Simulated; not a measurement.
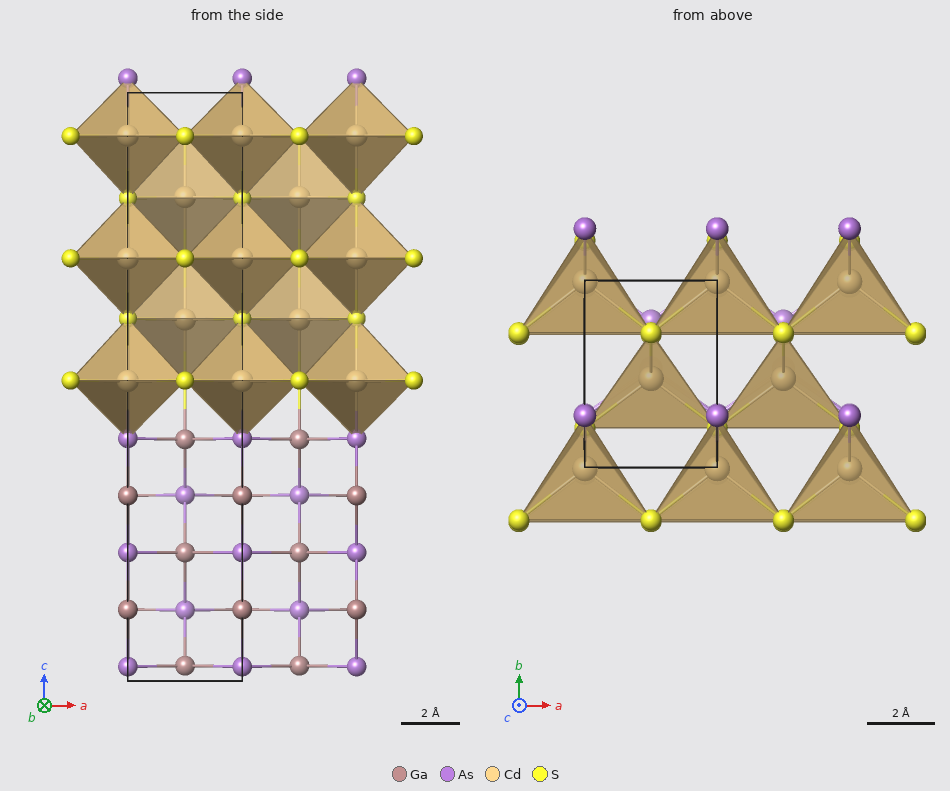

A polyhedral picture of a periodic stack of two materials, seen from the side and from above; the box is the simulation cell in a reduced setting, and 2×1 cells are drawn in the plane (a layer on the cell's face shows at both ends).

Question: What are the two materials, and along which planes are they stacked?

Answer: GaAs (1 1 0) (F-43m, 10 atoms) and CdS (1 1 0) (F-43m, 10 atoms).

Question: Give the in-plane cell and the period of the stack.

Answer: The in-plane vectors are 4.00 and 5.66 Å long, those of GaAs, to which CdS is strained; the stack repeats after 20.6 Å.

The atoms and the stacking vector were relaxed with the program, DFT PBEsol, scalar-relativistic, plane waves, PAW, the in-plane cell held. The two parents, named as they started, are listed structures, not always the stable forms, and thin layers can change their stacking on relaxation.

The PBEsol cell relaxation behind this (20 atoms in its input) took 35 min on 2 threads of Arm Neoverse V1, with a peak memory of 3.1 GiB. The host was shared, and the program was a development build.
